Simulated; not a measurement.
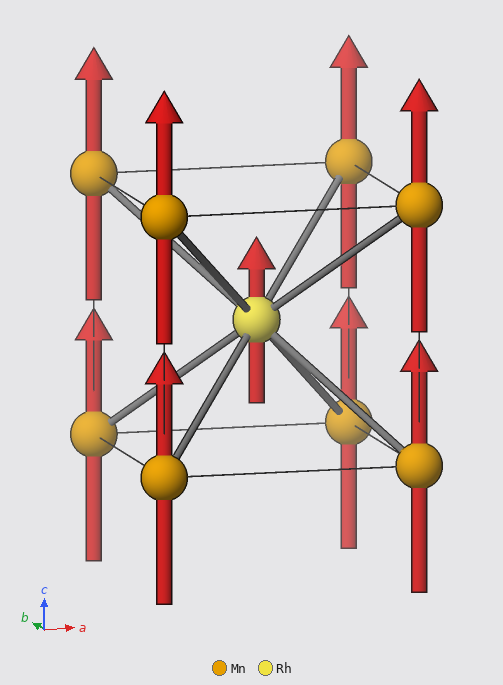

Structure drawing (ball-and-stick), viewed slightly off an axis. The lines enclose the simulation cell; boundary atoms appear with their images. Arrows are the site magnetic moments above 0.25 μB; longer means larger, and red and blue are up and down (without spin-orbit coupling the axis itself is arbitrary).

This is the state reached for MnRh. Level of theory and settings: unnamed code, DFT PBE, scalar-relativistic, plane waves, PAW, plane waves to 420 eV, a 14×14×14 mesh of k-points, Gaussian smearing of 0.1 eV, collinear spins.

Name the magnetic order and give the moments.

Answer. Ferromagnetic (within this cell). Site moments: 1 Mn +3.5 μB and 1 Rh +0.5 μB. The net spin moment of the whole cell is 4.1 μB.

The structure was taken from a structure as deposited in the Crystallography Open Database. Earlier steps of the study may have refined or changed the cell and positions. It was the input of a calculation with the program.

Timing: the PBE single point behind this (2 atoms in its input) needed 11 s of wall time on one thread (processor not recorded). The program was a development build.
